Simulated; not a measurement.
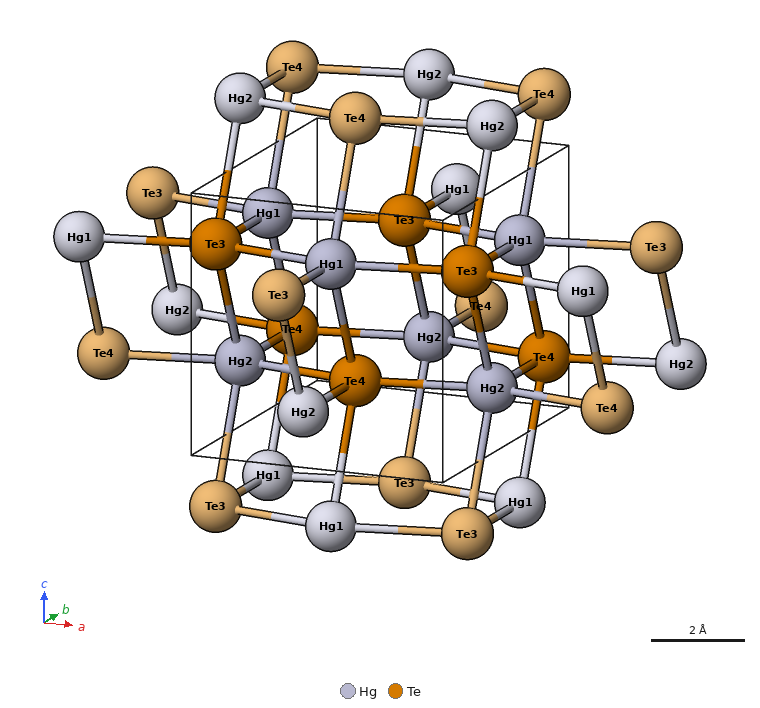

**Figure 1.** The structure as given in the input (ball-and-stick view of the cell 2 times as large as that of the calculation, set on its symmetry axes, seen slightly off an axis; neighbours outside the cell are drawn fainter; atoms are numbered from 1 in the order of the input).

## Single-point calculation of HgTe

The run: single-point calculation of HgTe (Cmcm, 4 atoms in the cell). Method and program: DFT PBE, scalar-relativistic, plane waves, PAW, no spin polarisation.

The structure derives from a Materials Project entry. It belongs to a series of runs on one base structure; here: mode 4 (29.2 1/cm) frozen in, largest displacement -0.400 A. Figures and captions count atoms from 1; the log counts them from 0 in places.

**Input**
```yaml
crystal:
  lattice:
    - [2.9664296356, -3.4783880534, 0.0]
    - [2.9664296356, 3.4783880534, 0.0]
    - [0.0, 0.0, 5.8781767382]
  atoms:
    - { symbol: Hg, position: [0.3894424234, 0.6105575766, 0.75] }
    - { symbol: Hg, position: [0.6105575766, 0.3894424234, 0.25] }
    - { symbol: Te, position: [0.8049979821, 0.1950020179, 0.75] }
    - { symbol: Te, position: [0.1950020179, 0.8049979821, 0.25] }
basis:
  ecutwfc: 420
kpoints:
  mp_grid: { grid: [10, 10, 8] }
hamiltonian:
  xc: pbe
scf:
  occupations: { method: gaussian, width: 0.15 }
output:
  forces: true
  stress: true
  eigenvalues: true
  write_density: true
  write_potential: true
  elf: true
  volumetric_format: npy
```

Hardware: 2 threads of Intel Xeon @ 2.50GHz (Skylake/Cascade Lake), 189 GiB of memory available, shared host.

Launch command:
```bash
dft run input.yaml --threads 2 --pin off --max-ram 5120MiB --backend cpu --events-out ev --progress --plain --runs-dir out
```

**Log**
```
Engine: dft, x86_64-unknown-linux-gnu
Pseudopotentials: kind: paw
Pseudopotential: Hg, paw, valence charge 20, recommended cutoff 420 eV (normal), Hg.paw
Pseudopotential: Te, paw, valence charge 16, recommended cutoff 420 eV (normal), Te.paw
Functional definition: PBE
  parameter kappa = 0.804
  parameter beta = 0.06672455060314922
  exchange = pbe_x(kappa = kappa, mu = beta*pi^2/3)
  correlation = pbe_c(beta = beta)
Crystal: 4 atoms, lattice volume = 121.307 Å³
Basis set: ecut = 420 eV, 2385 PW (Γ), exchange–correlation on 64×64×80 points (8 copies of the dense FFT grid, shifted against one another)
Bands: 44, of which v1, the nominal top of the filled ones, is band 36 counted from 1 (35 counted from 0)
Symmetry: 8 space group operations
Space group: Cmcm (ITA 63), of the structure as read, at distance tolerance 5.0e-5 Å
k-points: 155 of 800
Non-local potential: Hg, projectors of the file, l = 0: 3, l = 1: 2, l = 2: 2, l = 3: 1
Non-local potential: Te, projectors of the file, l = 0: 2, l = 1: 2, l = 2: 2, l = 3: 2
PAW form: soft (Blöchl's): semilocal exchange-correlation on the pseudo side does not see the compensation charge
PAW one-centre angular grid: Hg, 590 points (default); XC on 64 Gauss nodes
PAW one-centre angular grid: Te, 590 points (default); XC on 64 Gauss nodes
Initial density: superposition of atomic densities (neutral atoms: chi_scale 0, normalization atom), corrected by the library's trained network
Initial wavefunctions: pseudopotential atomic-orbital guess
Functional: x = pbe(κ = 0.804, μ = 0.2195149727645171), c = pbe(β = 0.06672455060314922)
SCF iter   1: F=—  HF=-41586.713768 eV  |F-HF|=—  |Δ(HF+E_count)|=         —  Δρ=1.29e-3  dr2=2.56e-3  ethr=1.77e-3  ⟨swp⟩=7.7  Hψ=27050  notcnv=0  defer=32
preconditioner: auto → LDOS  [metal: Δε(μ)=0.005 eV  Ē_g=10.240 eV  σ=0.150 eV  W_gap=0.02  n_scr=28 (ndim 8)  ℏωp=20.2 eV  f_vac=0.015  D(μ)=1.75/eV (n_scr^D=6)  β→1.0]
SCF iter   2: F=—  HF=-41586.714338 eV  |F-HF|=—  |Δ(HF+E_count)|=   5.70e-4  Δρ=5.41e-4  dr2=6.00e-4  ethr=3.55e-6  ⟨swp⟩=3.5  Hψ=15851  notcnv=0  defer=33
SCF iter   3: F=—  HF=-41586.714261 eV  |F-HF|=—  |Δ(HF+E_count)|=   7.69e-5  Δρ=3.62e-4  dr2=2.45e-4  ethr=8.34e-7  ⟨swp⟩=2.0  Hψ=10807  notcnv=0  defer=33
SCF iter   4: F=—  HF=-41586.714192 eV  |F-HF|=—  |Δ(HF+E_count)|=   6.89e-5  Δρ=1.19e-4  dr2=3.13e-5  ethr=3.40e-7  ⟨swp⟩=2.5  Hψ=10647  notcnv=0  defer=33
SCF iter   5: F=—  HF=-41586.714144 eV  |F-HF|=—  |Δ(HF+E_count)|=   4.80e-5  Δρ=3.18e-5  dr2=2.25e-6  ethr=4.34e-8  ⟨swp⟩=2.0  Hψ=10783  notcnv=0  defer=33
SCF iter   6: F=-41586.714144 eV  HF=-41586.714144 eV  |F-HF|=3.38e-8  |Δ(HF+E_count)|=   6.62e-7  Δρ=5.65e-6  dr2=5.52e-8  ethr=1.39e-10  ⟨swp⟩=12.7  Hψ=53844  notcnv=0
SCF 1 converged in 6 iterations: F = -41586.714144 eV  dr2 = 5.52e-8
  greatest PAW one-centre occupation: 1.000 electrons in one spin orbital (limit 2), on the Hg atom at site 1 (counted from 0), in its partial waves of l = 0
SCF converged after 6 iterations
Free energy (F): -41586.714144 eV
Harris-Foulkes:  -41586.714144 eV  (|F-HF|=3.38e-8)
Internal energy: -41586.694550 eV  (E = F + TS)
E sigma→0 (E₀):  -41586.704347 eV
Entropy (-TS):   -0.019594 eV (-4.898 meV/atom)
Fermi energy:    10.064083 eV
--- Per-component energies (eV) ---
  E_band       = -1427.554915
  E_kinetic    = 1565.254774
  E_local      = -8483.217618  (includes V_loc(G=0)·N_el)
  E_nonlocal   = -475.222053
  E_hartree    = 4169.162250
  E_xc         = -687.611341
  E_vxc        = -730.410890  (∫ρ·V_xc dr)
  E_paw        = -29213.368886  (= ΣΔE_a)
  E_vpaw       = -1642.290140  (= ΣTr[D̂ρ^β])
  E_aug_tail   = 0.001480  (compensation charges beyond the density's cutoff)
  E_ewald      = -8461.693155
  E_smearing   = -0.019594  (= −TS)
  E_closure    = 0.000000  (closes the sum)
  Σ components = -41586.714144   (vs F -41586.714144, Δ=0.00e0)
--- Forces (eV/Å), atoms counted from 1 ---
  atom   1  Hg    -0.00000000     0.36099472     0.00000000
  atom   2  Hg     0.00000000    -0.36099472    -0.00000000
  atom   3  Te    -0.00000000    -0.03475325    -0.00000000
  atom   4  Te     0.00000000     0.03475325     0.00000000
  max |Σ_I F_I| component: 6.94e-18 eV/Å
--- Stress (GPa, compression-positive) ---
       -1.065322      -0.000000      -0.000000
       -0.000000       0.614378       0.000000
       -0.000000       0.000000      -1.234363
  P = ⅓ Tr σ = -0.5618 GPa (-5.618 kbar)
--- Band table (eV; the first three rows and the last of 155) ---
  k-point 0: bands = ["-104.5399", "-104.5397", "-53.0023", "-53.0015", "-52.9984", "-52.9964", "-52.9894", "-52.9800", "-26.5814", "-26.5807", "-26.5793", "-26.5788", "-26.5536", "-26.5517", "-26.5488", "-26.5462", "-26.5418", "-26.5411", "-1.6644", "-0.5625", "3.1105", "3.2224", "3.3007", "3.3681", "3.3977", "3.4865", "3.5593", "3.6430", "3.7177", "4.2292", "6.3975", "7.1234", "8.0655", "8.1054", "8.9236", "9.7845", "9.9108", "10.2621", "14.0924", "15.0315", "15.1124", "16.6676", "16.9268", "17.5652"]
  k-point 1: bands = ["-104.5399", "-104.5397", "-53.0023", "-53.0016", "-52.9984", "-52.9966", "-52.9889", "-52.9803", "-26.5814", "-26.5807", "-26.5792", "-26.5788", "-26.5536", "-26.5518", "-26.5487", "-26.5463", "-26.5418", "-26.5411", "-1.6229", "-0.6030", "3.1020", "3.2269", "3.2839", "3.3815", "3.3860", "3.4818", "3.5173", "3.7226", "3.7248", "4.1263", "6.3567", "7.1490", "8.1301", "8.4275", "8.8855", "9.2878", "9.7685", "10.7461", "14.1348", "15.0778", "15.2826", "16.3744", "17.0203", "17.6307"]
  k-point 2: bands = ["-104.5399", "-104.5398", "-53.0022", "-53.0016", "-52.9983", "-52.9971", "-52.9876", "-52.9811", "-26.5813", "-26.5808", "-26.5792", "-26.5789", "-26.5533", "-26.5520", "-26.5484", "-26.5466", "-26.5417", "-26.5412", "-1.5038", "-0.7196", "3.0872", "3.2391", "3.2591", "3.3424", "3.3999", "3.4006", "3.5810", "3.7292", "3.8125", "3.9279", "6.3732", "7.1855", "8.2029", "8.7263", "8.7802", "9.2712", "9.4170", "11.2896", "14.2675", "15.0931", "15.6488", "15.8256", "16.8147", "17.2991"]
  k-point 154: bands = ["-104.5398", "-104.5398", "-53.0020", "-53.0020", "-52.9980", "-52.9980", "-52.9841", "-52.9841", "-26.5814", "-26.5814", "-26.5782", "-26.5782", "-26.5528", "-26.5528", "-26.5477", "-26.5477", "-26.5410", "-26.5410", "-0.7046", "-0.7046", "3.0786", "3.0786", "3.5031", "3.5031", "3.6398", "3.6398", "3.7366", "3.7366", "4.0983", "4.0983", "5.6000", "5.6000", "7.0472", "7.0472", "7.1905", "7.1905", "11.7527", "11.7527", "15.8190", "15.8190", "17.4015", "17.4015", "17.4950", "17.4950"]
```

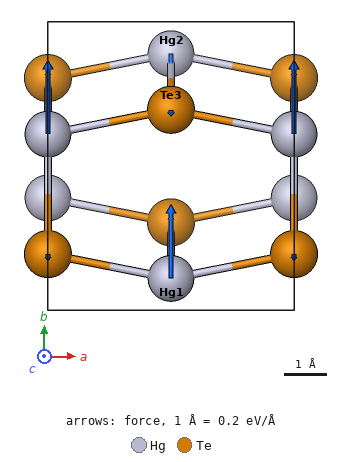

**Figure 2.** Forces on the atoms as blue arrows (ball-and-stick view of the cell 2 times as large as that of the calculation, set on its symmetry axes, along the c axis; atoms are numbered from 1 in the order of the input). The largest act on Hg1, Hg2 (0.36 eV/Å). The geometry is not a stationary point of this energy.

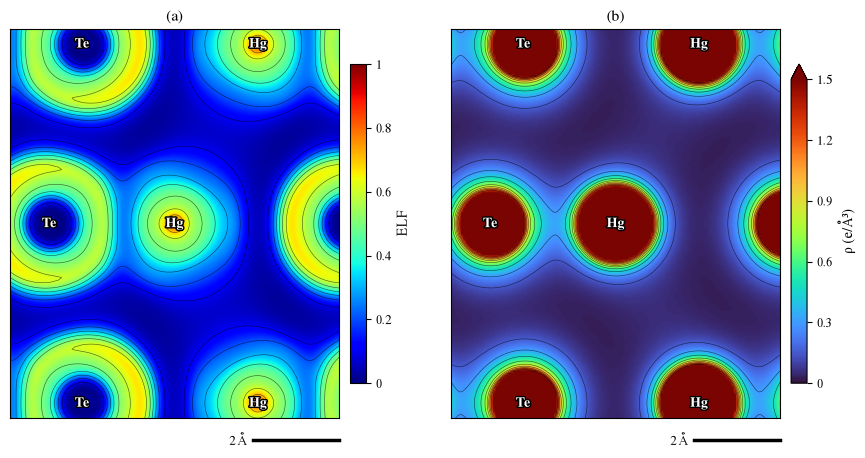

**Figure 3.** (a) electron localisation function; (b) valence electron density on the (101) plane of the conventional cell. Atoms in the plane: Hg and Te. Hg–Te (2.89 Å): ρ at the midpoint is about 0.33 e/Å³; the ELF peaks at about 0.55 in the valence shell of Te, 1.2 Å from its nucleus, and drops to about 0.25 between the two atoms. Away from the nuclei the density in this plane falls to 0.03 e/Å³ at its lowest. The strong features right at Hg lie inside the PAW spheres (semicore, d or f shells) and say nothing about bonding. In a PAW calculation such maps are meaningful between the atoms, not at the nuclei.

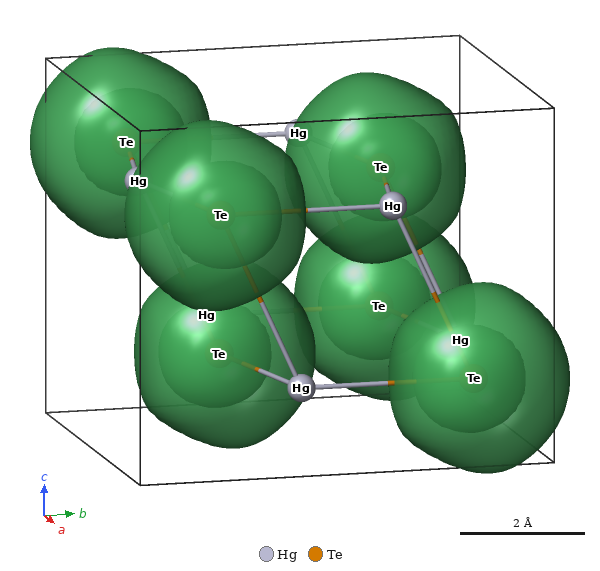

**Figure 4.** Isosurface of the electron localisation function at 0.5 (green), seen slightly off an axis. Core shells and regions of very low density are left out. Sticks mark near contacts. The outline is the cell set on symmetry axes. Profiles from the grid: Hg–Te (2.89 Å): the ELF peaks at about 0.55 in the valence shell of Te, 1.2 Å from its nucleus, and drops to about 0.25 between the two atoms. Hg–Te (3.02 Å): the ELF peaks at about 0.60 in the valence shell of Te, 1.2 Å from its nucleus, and drops to about 0.25 between the two atoms.

**Results in brief**

- outcome: converged
- space group (tolerance 0.01 Å): Cmcm (63)
- electrons treated: 72
- free energy: −41586.7141 eV
- Fermi energy: 10.064 eV
- gap on the k-point mesh: none (metallic)
- pressure: −0.56 GPa
- largest force (length of the vector): 0.361 eV/Å
- wall time: 63 s (CPU time 1.8 min)
- peak memory: 0.78 GiB

**Remarks**

Spin–orbit coupling is left out, which matters for Hg.
